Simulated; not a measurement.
# Mo_Ru (0) in a 24-atom cell of RuS2 (Pa-3)

Aim: the structure, spin and electronic states of Mo_Ru in RuS2 (Pa-3) with charge 0. The model is a cell of 24 host atoms with 1 Ru taken out and 1 Mo put in.

Main program and level: unnamed code; plane-wave PAW DFT, PBEsol; relaxation and single points of a defect supercell.

**1. The structure**

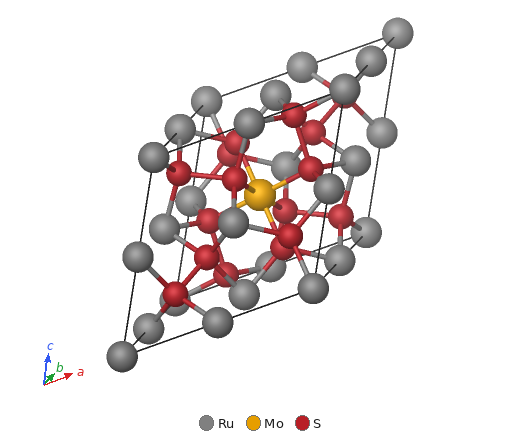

Start, viewed slightly off an axis; ruthenium grey, molybdenum orange, sulfur red. Bonds to atoms that aren't drawn are left out. Some periodic images of atoms are drawn too.

The cell holds 24 atoms: 7 Ru, 1 Mo and 16 S. Cell: a = 7.892 Å, b = 7.892 Å, c = 7.892 Å, α = 60.0°, β = 60.0°, γ = 60.0°. It derives from RuS2 (space group Pa-3). Nearest the centre at fractional (0.500, 0.500, 0.500): Mo8 at 0.00 Å, S14 at 2.34 Å, S12 at 2.34 Å, S19 at 2.34 Å, S9 at 2.34 Å, S24 at 2.34 Å, S21 at 2.34 Å, S10 at 3.54 Å.

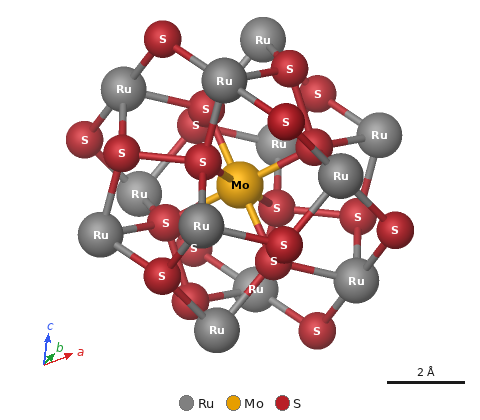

The atoms within 5 Å of the centre.

Screening for the image-charge correction: ε∞ = 16.58, ε0 = 20.97, computed on the host (DFPT, PBEsol).

The cell's shortest repeat is 7.9 Å.

Spin is on, and the cell's moment is fixed at 2 μB.

**2. Relaxing the atoms, PBEsol**

The atoms start from small random displacements, which break the site symmetry. Forces are taken on a 2×2×2 shifted mesh. The moment is locked at 2 μB to get this spin state; other moments, where tried, are runs of their own.

Input file q0_M2.relax/input.yaml:

```yaml
crystal:
  lattice:
    - [0.0, 5.58082813, 5.58082813]
    - [5.58082813, 0.0, 5.58082813]
    - [5.58082813, 5.58082813, 0.0]
  atoms:
    - { symbol: Ru, position: [0.0, 0.5, 0.5] }
    - { symbol: Ru, position: [0.5, 0.0, 0.0] }
    - { symbol: Ru, position: [0.0, 0.0, 0.5] }
    - { symbol: Ru, position: [0.5, 0.5, 0.0] }
    - { symbol: Ru, position: [0.0, 0.5, 0.0] }
    - { symbol: Ru, position: [0.5, 0.0, 0.5] }
    - { symbol: Ru, position: [0.0, 0.0, 0.0] }
    - { symbol: Mo, position: [0.5, 0.5, 0.5], spin: 2.0 }
    - { symbol: S, position: [0.30686084, 0.57941747, 0.80686084] }
    - { symbol: S, position: [0.80686084, 0.07941747, 0.30686084] }
    - { symbol: S, position: [0.07941747, 0.30686084, 0.80686084] }
    - { symbol: S, position: [0.57941747, 0.80686084, 0.30686084] }
    - { symbol: S, position: [0.30686084, 0.80686084, 0.07941747] }
    - { symbol: S, position: [0.80686084, 0.30686084, 0.57941747] }
    - { symbol: S, position: [0.30686084, 0.30686084, 0.30686084] }
    - { symbol: S, position: [0.80686084, 0.80686084, 0.80686084] }
    - { symbol: S, position: [0.19313916, 0.19313916, 0.19313916] }
    - { symbol: S, position: [0.69313916, 0.69313916, 0.69313916] }
    - { symbol: S, position: [0.19313916, 0.69313916, 0.42058253] }
    - { symbol: S, position: [0.69313916, 0.19313916, 0.92058253] }
    - { symbol: S, position: [0.42058253, 0.19313916, 0.69313916] }
    - { symbol: S, position: [0.92058253, 0.69313916, 0.19313916] }
    - { symbol: S, position: [0.19313916, 0.92058253, 0.69313916] }
    - { symbol: S, position: [0.69313916, 0.42058253, 0.19313916] }
  host:
    repeats: [1, 1, 1]
    atoms:
      - { symbol: Ru, position: [0.0, 0.5, 0.5] }
      - { symbol: Ru, position: [0.5, 0.0, 0.0] }
      # ... 22 more atoms of the perfect host
basis:
  ecutwfc: 420
  xc_grid: 2
hamiltonian:
  xc: pbesol
  pseudopotentials: { kind: paw, paw: { folder: soft_1 }, xc_functional: pbe }
kpoints:
  mp_grid: { grid: [2, 2, 2], shift: [0.5, 0.5, 0.5] }
magnetization:
  spin_polarized: true
  initial_magnetization: 2
  spin_locking: { lock_magnetization: hard }
scf:
  occupations: { method: fixed }
  max_iter: 100
output:
  forces: true
  charged_corrections:
    epsilon: 16.58
    static_epsilon: 20.97
    defect_position: [0.5, 0.5, 0.5]
relax:
  f_tol: 0.02
  max_steps: 80
  random_displacement: { seed: 1285 }
checkpoint:
  write: "../q0_M2.relax.run"
  compress: false
  write_wavefunctions: true
  write_every: 100000
```

On the command line:

```bash
> dft run input.yaml --threads 4 --pin off --max-ram 15073MiB --backend cpu --events-out ev --progress --plain --runs-dir out
```

Numbers of over 12 decimals in the logs are rounded to 6 here.

What it wrote:

```text
[... repeated set-up lines and file paths are left out, and long positions are rounded to six places ...]
Engine: dft, aarch64-unknown-linux-gnu
Pseudopotentials: kind: paw
Pseudopotential: Ru, paw, valence charge 16, recommended cutoff 420 eV (normal), soft_1/Ru.paw
Pseudopotential: Mo, paw, valence charge 14, recommended cutoff 420 eV (normal), soft_1/Mo.paw
Pseudopotential: S, paw, valence charge 6, recommended cutoff 420 eV (normal), soft_1/S.paw
Functional definition: PBEsol
  exchange = pbesol_x
  correlation = pbesol_c
Crystal: 24 atoms, lattice volume = 347.637 Å³
Basis set: ecut = 420 eV, 6855 PW (Γ), exchange–correlation on 108×108×108 points (8 copies of the dense FFT grid, shifted against one another)
Bands: 136, of which v1, the nominal top of the filled ones, is band 111 counted from 1 (110 counted from 0)
Symmetry: 1 space group operations
k-points: 4 of 8 (time reversal used)
Non-local potential: Ru, projectors of the file, l = 0: 3, l = 1: 2, l = 2: 2, l = 3: 1
Non-local potential: Mo, projectors of the file, l = 0: 3, l = 1: 2, l = 2: 2, l = 3: 1
Non-local potential: S, projectors of the file, l = 0: 2, l = 1: 2, l = 2: 1
PAW form: soft (Blöchl's): semilocal exchange-correlation on the pseudo side does not see the compensation charge
PAW frozen core: Ru, regenerated for the run's functional, and the local potential with it (the file was generated under x = pbe(κ = 0.804, μ = 0.219515), c = pbe(β = 0.066725))
PAW frozen core: Mo, regenerated for the run's functional, and the local potential with it (the file was generated under x = pbe(κ = 0.804, μ = 0.219515), c = pbe(β = 0.066725))
PAW frozen core: S, regenerated for the run's functional, and the local potential with it (the file was generated under x = pbe(κ = 0.804, μ = 0.219515), c = pbe(β = 0.066725))
PAW one-centre angular grid: Ru, 590 points (default); XC on 64 Gauss nodes
PAW one-centre angular grid: Mo, 590 points (default); XC on 64 Gauss nodes
PAW one-centre angular grid: S, 110 points (default); XC on 64 Gauss nodes
Initial density: superposition of atomic densities (chi_scale 0.1, normalization cell)
Starting moments: Σ|m| = 2 μB on 1 of 24 sites
Initial wavefunctions: pseudopotential atomic-orbital guess
Functional: x = pbesol(κ = 0.804, μ = 0.123457), c = pbesol(β = 0.046)
SCF iter   1: F=—  HF=-59790.168926 eV  |F-HF|=—  |Δ(HF+E_count)|=         —  Δρ=4.65e-2 (↑4.65e-2 ↓4.45e-2)  dr2=2.10e1  dr2_m=6.93e-1  M=2.000 μB ∫|m|=2.078 μB  β_m=0.30  ethr=3.10e-3  ⟨swp⟩=5.2  Hψ=4175  notcnv=0  defer=136
preconditioner: auto → Resta (q_TF=auto, 2.532 Å⁻¹)  ε∞=9.3  [insulator: Δε(μ)=0.063 eV  Ē_g=8.710 eV  n_scr=112 (ndim 8)  ℏωp=25.0 eV  f_vac=0.000  ε∞_Penn≈9.3]
spin=Collinear: Resta preconditioning applied to the charge; magnetization (m = ρ↑ − ρ↓) channel mixes plain (no charge-response kernel on spin).
SCF iter   2: F=—  HF=-59786.855679 eV  |F-HF|=—  |Δ(HF+E_count)|=    3.31e0  Δρ=2.77e-2 (↑2.77e-2 ↓2.60e-2)  dr2=3.91e0  dr2_m=3.36e-1  M=2.000 μB ∫|m|=2.070 μB  β_m=0.40  ethr=3.10e-3  ⟨swp⟩=3.8  Hψ=2072  notcnv=0  defer=177
SCF iter   3: F=—  HF=-59786.140151 eV  |F-HF|=—  |Δ(HF+E_count)|=   7.16e-1  Δρ=1.41e-2 (↑1.35e-2 ↓1.41e-2)  dr2=1.07e0  dr2_m=8.66e-2  M=2.000 μB ∫|m|=2.081 μB  β_m=0.59  ethr=1.76e-3  ⟨swp⟩=2.9  Hψ=1423  notcnv=0  defer=183
SCF iter   4: F=—  HF=-59785.964866 eV  |F-HF|=—  |Δ(HF+E_count)|=   1.75e-1  Δρ=4.82e-3 (↑4.82e-3 ↓4.19e-3)  dr2=5.37e-1  dr2_m=4.95e-3  M=2.000 μB ∫|m|=2.079 μB  β_m=0.51  ethr=4.84e-4  ⟨swp⟩=2.9  Hψ=1959  notcnv=0  defer=184
SCF iter   5: F=—  HF=-59785.911102 eV  |F-HF|=—  |Δ(HF+E_count)|=   5.38e-2  Δρ=1.26e-3 (↑1.17e-3 ↓1.26e-3)  dr2=2.33e-2  dr2_m=2.11e-4  M=2.000 μB ∫|m|=2.088 μB  β_m=0.55  ethr=2.42e-4  ⟨swp⟩=2.5  Hψ=1304  notcnv=0  defer=184
SCF iter   6: F=—  HF=-59785.909848 eV  |F-HF|=—  |Δ(HF+E_count)|=   1.25e-3  Δρ=7.68e-4 (↑6.93e-4 ↓7.68e-4)  dr2=7.06e-3  dr2_m=1.29e-4  M=2.000 μB ∫|m|=2.087 μB  β_m=0.69  ethr=1.05e-5  ⟨swp⟩=2.6  Hψ=1567  notcnv=0  defer=184
SCF iter   7: F=—  HF=-59785.910037 eV  |F-HF|=—  |Δ(HF+E_count)|=   1.89e-4  Δρ=3.15e-4 (↑3.06e-4 ↓3.15e-4)  dr2=1.27e-3  dr2_m=1.32e-5  M=2.000 μB ∫|m|=2.087 μB  β_m=0.74  ethr=3.18e-6  ⟨swp⟩=1.0  Hψ=1088  notcnv=0  defer=184
SCF iter   8: F=—  HF=-59785.910182 eV  |F-HF|=—  |Δ(HF+E_count)|=   1.45e-4  Δρ=1.20e-4 (↑9.66e-5 ↓1.20e-4)  dr2=2.00e-4  dr2_m=4.37e-6  M=2.000 μB ∫|m|=2.087 μB  β_m=0.68  ethr=5.73e-7  ⟨swp⟩=2.0  Hψ=1555  notcnv=0  defer=184
SCF iter   9: F=—  HF=-59785.910184 eV  |F-HF|=—  |Δ(HF+E_count)|=   2.05e-6  Δρ=6.35e-5 (↑3.82e-5 ↓6.35e-5)  dr2=4.09e-5  dr2_m=2.26e-6  M=2.000 μB ∫|m|=2.087 μB  β_m=0.78  ethr=9.01e-8  ⟨swp⟩=2.0  Hψ=1361  notcnv=0  defer=184
SCF iter  10: F=—  HF=-59785.910185 eV  |F-HF|=—  |Δ(HF+E_count)|=   8.99e-7  Δρ=3.79e-5 (↑1.57e-5 ↓3.79e-5)  dr2=8.70e-6  dr2_m=1.18e-6  M=2.000 μB ∫|m|=2.087 μB  β_m=0.89  ethr=4.50e-9  ⟨swp⟩=4.0  Hψ=3409  notcnv=0
SCF iter  11: F=—  HF=-59785.910187 eV  |F-HF|=—  |Δ(HF+E_count)|=   1.76e-6  Δρ=2.59e-5 (↑1.51e-5 ↓2.59e-5)  dr2=7.15e-6  dr2_m=4.01e-7  M=2.000 μB ∫|m|=2.087 μB  β_m=0.85  ethr=3.92e-9  ⟨swp⟩=4.0  Hψ=3174  notcnv=0
SCF iter  12: F=-59785.910184 eV  HF=-59785.910187 eV  |F-HF|=2.89e-6  |Δ(HF+E_count)|=   1.02e-7  Δρ=1.48e-5 (↑1.05e-5 ↓1.48e-5)  dr2=3.34e-6  dr2_m=1.09e-7  M=2.000 μB ∫|m|=2.087 μB  ethr=3.22e-9  ⟨swp⟩=4.0  Hψ=3062  notcnv=0
SCF 1 converged in 12 iterations: F = -59785.910184 eV  dr2 = 3.34e-6
  greatest PAW one-centre occupation: 1.000 electrons in one spin orbital (limit 2), on the Ru atom at site 0 (counted from 0), in its partial waves of l = 0
relax step   1: F+E_penalty+E_count = -59785.91018368 eV  Δ(F+E_penalty+E_count) = +0.000e0 eV  max|allowed force component| = 1.851e0 eV/Å  Δτ_max = 0.0000 Å  (12 SCF iters, dr2 threshold 1.00e-5 eV, accepted)
[... the SCF cycles and remarks between the steps are left out from here to the last step ...]
relax step   2: F+E_penalty+E_count = -59786.48239539 eV  Δ(F+E_penalty+E_count) = -5.722e-1 eV  max|allowed force component| = 1.220e0 eV/Å  Δτ_max = 0.1483 Å  (11 SCF iters, dr2 threshold 1.00e-4 eV, accepted)
relax step   3: F+E_penalty+E_count = -59786.39769126 eV  Δ(F+E_penalty+E_count) = +8.470e-2 eV  max|allowed force component| = 1.719e0 eV/Å  Δτ_max = 0.1494 Å  (7 SCF iters, dr2 threshold 9.31e-5 eV, rejected (line search))
relax step   4: F+E_penalty+E_count = -59786.75009154 eV  Δ(F+E_penalty+E_count) = -2.677e-1 eV  max|allowed force component| = 1.331e-1 eV/Å  Δτ_max = 0.0729 Å  (11 SCF iters, accepted)
[...]
relax step   8: F+E_penalty+E_count = -59786.76050275 eV  Δ(F+E_penalty+E_count) = -2.107e-4 eV  max|allowed force component| = 2.337e-2 eV/Å  Δτ_max = 0.0029 Å  (8 SCF iters, accepted)
SCF iter   1: F=—  HF=-59786.760723 eV  |F-HF|=—  |Δ(HF+E_count)|=         —  Δρ=4.64e-4 (↑1.07e-4 ↓4.64e-4)  dr2=5.50e-4  dr2_m=1.76e-4  M=2.000 μB ∫|m|=2.146 μB  β_m=0.30  ethr=2.25e-6  ⟨swp⟩=4.9  Hψ=2029  notcnv=0  defer=184
SCF iter   2: F=—  HF=-59786.760750 eV  |F-HF|=—  |Δ(HF+E_count)|=   2.69e-5  Δρ=3.61e-4 (↑8.18e-5 ↓3.61e-4)  dr2=3.21e-4  dr2_m=1.14e-4  M=2.000 μB ∫|m|=2.146 μB  β_m=0.65  ethr=2.48e-7  ⟨swp⟩=1.9  Hψ=1530  notcnv=0  defer=165
SCF iter   3: F=—  HF=-59786.760838 eV  |F-HF|=—  |Δ(HF+E_count)|=   8.80e-5  Δρ=1.44e-4 (↑6.83e-5 ↓1.44e-4)  dr2=1.66e-4  dr2_m=1.67e-5  M=2.000 μB ∫|m|=2.146 μB  β_m=0.58  ethr=1.45e-7  ⟨swp⟩=2.5  Hψ=1778  notcnv=0  defer=147
SCF iter   4: F=—  HF=-59786.760833 eV  |F-HF|=—  |Δ(HF+E_count)|=   5.26e-6  Δρ=7.48e-5 (↑3.23e-5 ↓7.48e-5)  dr2=1.67e-5  dr2_m=6.15e-6  M=2.000 μB ∫|m|=2.146 μB  β_m=0.79  ethr=7.46e-8  ⟨swp⟩=2.0  Hψ=1550  notcnv=0  defer=147
SCF iter   5: F=—  HF=-59786.760667 eV  |F-HF|=—  |Δ(HF+E_count)|=   1.66e-4  Δρ=2.15e-5 (↑1.35e-5 ↓2.15e-5)  dr2=3.61e-6  dr2_m=2.76e-7  M=2.000 μB ∫|m|=2.146 μB  β_m=0.89  ethr=7.51e-9  ⟨swp⟩=3.0  Hψ=2105  notcnv=0  defer=147
SCF iter   6: F=—  HF=-59786.760667 eV  |F-HF|=—  |Δ(HF+E_count)|=   2.36e-7  Δρ=1.55e-5 (↑1.09e-5 ↓1.55e-5)  dr2=3.38e-6  dr2_m=9.67e-8  M=2.000 μB ∫|m|=2.146 μB  β_m=0.74  ethr=1.63e-9  ⟨swp⟩=2.6  Hψ=1782  notcnv=0  defer=147
SCF iter   7: F=—  HF=-59786.760666 eV  |F-HF|=—  |Δ(HF+E_count)|=   3.15e-7  Δρ=6.98e-6 (↑3.75e-6 ↓6.98e-6)  dr2=3.42e-7  dr2_m=3.95e-8  M=2.000 μB ∫|m|=2.146 μB  β_m=0.76  ethr=1.52e-9  ⟨swp⟩=2.0  Hψ=1394  notcnv=0  defer=147
iter 8 did not close the SCF: its close was put off for a magnetic moment that had not settled (scf_convergence_deferred on its scf_iter line)
SCF iter   8: F=-59786.760666 eV  HF=-59786.760666 eV  |F-HF|=5.56e-8  |Δ(HF+E_count)|=   4.24e-8  Δρ=2.23e-6 (↑1.61e-6 ↓2.23e-6)  dr2=6.88e-8  dr2_m=2.16e-9  M=2.000 μB ∫|m|=2.146 μB  β_m=0.67  ethr=4.50e-11  ⟨swp⟩=4.6  Hψ=3445  notcnv=0
SCF iter   9: F=-59786.760666 eV  HF=-59786.760666 eV  |F-HF|=1.98e-9  |Δ(HF+E_count)|=   4.47e-9  Δρ=7.65e-7 (↑5.91e-7 ↓7.65e-7)  dr2=5.19e-9  dr2_m=3.73e-10  M=2.000 μB ∫|m|=2.146 μB  ethr=3.10e-11  ⟨swp⟩=2.0  Hψ=3444  notcnv=0
SCF 9 converged in 9 iterations: F = -59786.760666 eV  dr2 = 5.19e-9
relax step   9: F+E_penalty+E_count = -59786.76066649 eV  Δ(F+E_penalty+E_count) = -1.637e-4 eV  max|allowed force component| = 1.551e-2 eV/Å  Δτ_max = 0.0037 Å  (9 SCF iters, accepted)
NSCF: frozen V_eff on 4 k-points
the band table was solved once a step of the walk had ended and its energy, with any forces and stress, was formed, with the checks that follow a solve (5336 applications of the Hamiltonian). They found nothing against the state; [...]
SCF converged after 9 iterations
Stability checked in part: among states of this total moment the steps that led to this state did not find it unstable. No probe was made; neither looks for a lower state of another moment (fixed_total_moment; see scf.lower_state_search)
Magnetization: 2.0000 μB (112.0000 up, 110.0000 down)
Absolute magnetization: 2.1454 μB (∫|ρ↑−ρ↓|, with the PAW one-centre terms)
Spin contamination: 0.0157 ħ² per cell (⟨S²⟩ above its minimum at these occupations)
Per-site moments (μB) at R_I (Å): [(0.036240, 0.958440), (0.034397, 0.951492), (0.034045, 0.951260), [... 21 left out ...]
Free energy (F): -59786.760666 eV
Harris-Foulkes:  -59786.760666 eV  (|F-HF|=1.98e-9)
Internal energy: -59786.760666 eV  (E = F + TS)
E sigma→0 (E₀):  -59786.760666 eV
Fermi energy:    14.032282 (↑ 13.882984, ↓ 14.032282) eV
--- Per-component energies (eV) ---
  E_band       = -897.348998
  E_kinetic    = 5397.043837
  E_local      = -15550.918518  (includes V_loc(G=0)·N_el)
  E_nonlocal   = 3612.076279
  E_hartree    = 5527.434200
  E_xc         = -2789.045472
  E_vxc        = -3072.432254  (∫ρ·V_xc dr)
  E_paw        = -36720.106949  (= ΣΔE_a)
  E_vpaw       = -2337.988952  (= ΣTr[D̂ρ^β])
  E_aug_tail   = 0.004365  (compensation charges beyond the density's cutoff)
  E_ewald      = -19266.221977
  E_core_change = 2.973567  (= ΣΔE_core)
  E_smearing   = -0.000000  (= −TS)
  E_closure    = 0.000000  (closes the sum)
  Σ components = -59786.760666   (vs F -59786.760666, Δ=0.00e0)
--- Forces (eV/Å), atoms counted from 1 ---
  atom   1  Ru     0.00038570     0.00202954     0.00116290
  atom   2  Ru     0.00091744    -0.00127729    -0.00296077
  atom   3  Ru    -0.00118886    -0.00071292     0.00472059
  atom   4  Ru     0.00070231    -0.00432486     0.00151152
  atom   5  Ru     0.00256726    -0.00047087     0.00365107
  atom   6  Ru     0.00040270     0.00049210     0.00539477
  atom   7  Ru     0.00410819    -0.00315585     0.00020981
  atom   8  Mo     0.00064741     0.00111366    -0.00200475
  atom   9  S      0.01550629    -0.00173518    -0.00578741
  atom  10  S      0.00166251    -0.00579951     0.00064438
  atom  11  S     -0.00418909     0.00183023    -0.00636768
  atom  12  S     -0.00884737     0.00236503    -0.01131986
  atom  13  S      0.00011408     0.00641226     0.00442265
  atom  14  S     -0.00076827     0.00303545     0.00437137
  atom  15  S      0.00047661     0.00143695    -0.00008040
  atom  16  S     -0.00061880    -0.00005288    -0.00107091
  atom  17  S     -0.00096813     0.00224935    -0.00051083
  atom  18  S     -0.00072120     0.00103421    -0.00014248
  atom  19  S      0.00134152    -0.00711244    -0.01026607
  atom  20  S     -0.00411508    -0.00071569    -0.00447854
  atom  21  S      0.01056210    -0.00187542     0.01081498
  atom  22  S      0.00001569    -0.00137820     0.00220767
  atom  23  S     -0.00334973     0.00400330    -0.00089087
  atom  24  S     -0.01464243     0.00260350     0.00676312
  max |Σ_I F_I| component: 5.73e-6 eV/Å
--- Band table (eV; the first three rows and the last of 8) ---
  k-point 0 ↑: bands = ["-58.2156", "-58.2041", "-58.2019", "-58.1939", [... 128 left out ...] "18.3154", "18.3528", "18.5382", "18.6179"]
  k-point 1 ↑: bands = ["-58.2156", "-58.2041", "-58.2019", "-58.1939", [... 128 left out ...] "17.7969", "17.9062", "18.1144", "18.3301"]
  [... further k-points left out ...]
--- Relaxed structure (9 steps of the walk, 7 accepted, 0 SCFs on fresh bases) ---
  F+E_penalty+E_count = -59786.76066649 eV   max|allowed force component| = 1.551e-2 eV/Å
  atoms:
    - { symbol: Ru, position: [-0.001823, 0.500399, 0.500919] }
    - { symbol: Ru, position: [0.498199, 0.000409, 0.000897] }
    - { symbol: Ru, position: [-0.001840, 0.000345, 0.500978] }
    - { symbol: Ru, position: [0.498180, 0.500340, 0.000963] }
    - { symbol: Ru, position: [-0.001843, 0.500344, 0.000950] }
    - { symbol: Ru, position: [0.498131, 0.000344, 0.500958] }
    - { symbol: Ru, position: [-0.001788, 0.000350, 0.000930] }
    - { symbol: Mo, position: [0.498246, 0.500387, 0.500893] }
    - { symbol: S, position: [0.302965, 0.579664, 0.812337] }
    - { symbol: S, position: [0.806922, 0.078203, 0.307188] }
    - { symbol: S, position: [0.076280, 0.307246, 0.809089] }
    - { symbol: S, position: [0.578833, 0.816475, 0.302708] }
    - { symbol: S, position: [0.304526, 0.808113, 0.078410] }
    - { symbol: S, position: [0.811604, 0.301118, 0.583459] }
    - { symbol: S, position: [0.305391, 0.307800, 0.308116] }
    - { symbol: S, position: [0.805181, 0.807069, 0.807908] }
    - { symbol: S, position: [0.191132, 0.193705, 0.193964] }
    - { symbol: S, position: [0.690914, 0.692956, 0.693759] }
    - { symbol: S, position: [0.184863, 0.699645, 0.418387] }
    - { symbol: S, position: [0.691806, 0.192707, 0.923434] }
    - { symbol: S, position: [0.417539, 0.184317, 0.699080] }
    - { symbol: S, position: [0.920086, 0.693569, 0.192757] }
    - { symbol: S, position: [0.189414, 0.922493, 0.694739] }
    - { symbol: S, position: [0.693367, 0.421022, 0.189549] }
```

Wall time 2.9 min (4 threads of Arm Neoverse V1, shared host); peak memory 1.4 GiB; 11 min of CPU time.

[end of part 1 of 2]

[Logs are printed without paths, hosts, clocks, repeated set-up lines and the standing remarks that a program may print on its own settings, such as how far it seeks lower states.]

[Hosts, paths, dates, database ids (printed as entryN), source tags and the programs' standing remarks are cut or masked in the printed files.]

[A defect's name tells the site on which it was built; relaxed atoms can leave that site.]

[For some hosts the program warned that the k-mesh of the response run may be too coarse for force constants and the static dielectric constant; such warnings are not shown here.]
